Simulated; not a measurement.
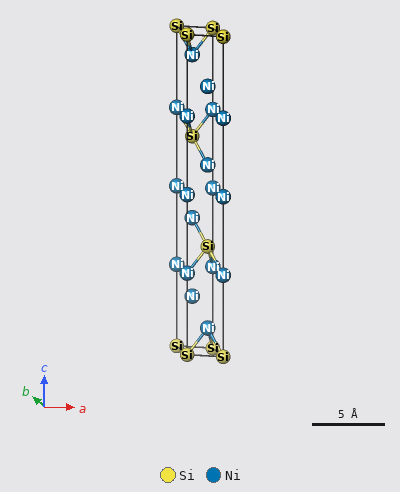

*The structure as given in the input (ball-and-stick view of the cell 3 times as large as that of the calculation, set on its symmetry axes, seen slightly off an axis). An atom can appear more than once, as a periodic image.*

**Single-point calculation of Ni$_{3}$Si (part 1 of 3)**

Ni$_{3}$Si (4 atoms in the cell), computed with DFT r2SCAN, scalar-relativistic, plane waves, PAW, spin-polarised.

The structure derives from a Materials Project entry.

### The input
```yaml
crystal:
  lattice:
    - [1.2928041287, 0.7464008117, 7.661989331]
    - [-1.2928041287, 0.7464008117, 7.661989331]
    - [0.0, -1.4928016234, 7.661989331]
  atoms:
    - { symbol: Si, position: [0.0, 0.0, 0.0] }
    - { symbol: Ni, position: [0.745267, 0.745267, 0.745267], spin: 2.0 }
    - { symbol: Ni, position: [0.5, 0.5, 0.5], spin: 2.0 }
    - { symbol: Ni, position: [0.254733, 0.254733, 0.254733], spin: 2.0 }
basis:
  ecutwfc: 500
kpoints:
  mp_grid: { grid: [12, 12, 12] }
hamiltonian:
  xc: r2scan
scf:
  occupations: { method: gaussian, width: 0.1 }
  lower_state_search: "off"
output:
  forces: true
  stress: true
  eigenvalues: true
  populations: true
magnetization:
  spin_polarized: true
```

Run as:
```bash
dft run input.yaml --threads 2 --pin off --max-ram 5120MiB --backend cpu --events-out ev --progress --plain --runs-dir out
```

### Output
```
basis.fft_grid_basis auto: the FFT boxes are laid along the combinations [[1, 0, -1], [0, 1, -1], [0, 0, 1]] of the cell's own vectors, 2.586, 2.586 and 7.806 Å long. The dense box has 20×20×60 points. Along the cell's own vectors, as sized, it would have 60×60×60, 9.00 times as many. Of the 12 symmetry operations that the crystal satisfies within crystal.symmetry.tolerance (time reversal apart; of a slab, those that keep its plane) the dense box along the cell's own vectors carries 12, and the one as laid loses 8 of those. basis.fft_grid_basis: typed keeps the cell's own vectors: state it where this run's energies or levels are differenced outside the engine with another run's, or held beside a run that keeps those vectors.
Engine: dft, x86_64-unknown-linux-gnu
Pseudopotentials: kind: paw
Pseudopotential: Si, paw, valence charge 4, recommended cutoff 500 eV (meta_gga), Si.paw
Pseudopotential: Ni, paw, valence charge 18, recommended cutoff 500 eV (meta_gga), Ni.paw
Functional definition: r2SCAN
  parameter k0 = 0.174
  parameter k1 = 0.065
  parameter a1 = 4.9479
  exchange = r2scan_x(k0 = k0, k1 = k1, a1 = a1)
  correlation = r2scan_c
Crystal: 4 atoms, lattice volume = 44.361 Å³
Basis set: ecut = 500 eV, 1131 PW (Γ), FFT grids on a1−a3, a2−a3, a3, exchange–correlation on 80×80×240 points (64 copies of the dense FFT grid, shifted against one another)
Bands: 39, of which v1, the nominal top of the filled ones, is band 29 counted from 1 (28 counted from 0)
Symmetry: 12 space group operations
Space group: R-3m (ITA 166), of the structure as read, at distance tolerance 3.5e-5 Å
Magnetic group: BNS 166.97 (UNI 1327), of the structure as read, at distance tolerance 3.5e-5 Å
k-points: 189 of 1728
Non-local potential: Si, projectors of the file, l = 0: 2, l = 1: 2, l = 2: 2
Non-local potential: Ni, projectors of the file, l = 0: 3, l = 1: 2, l = 2: 3, l = 3: 1
PAW form: soft (Blöchl's): semilocal exchange-correlation on the pseudo side does not see the compensation charge
PAW frozen core: Si, regenerated for the run's functional (the file was generated under x = pbe(κ = 0.804, μ = 0.2195149727645171), c = pbe(β = 0.06672455060314922))
PAW frozen core: Ni, regenerated for the run's functional (the file was generated under x = pbe(κ = 0.804, μ = 0.2195149727645171), c = pbe(β = 0.06672455060314922))
PAW one-centre angular grid: Si, 302 points (default); XC on 160 Gauss nodes
PAW one-centre angular grid: Ni, 590 points (default); XC on 160 Gauss nodes
Initial density: superposition of atomic densities (chi_scale 0.1, normalization cell)
Starting moments: Σ|m| = 6 μB on 3 of 4 sites
Initial wavefunctions: pseudopotential atomic-orbital guess
Functional: x = r2scan, c = r2scan; τ floored in thin density (d = 2e-4 eV/Å³)
```
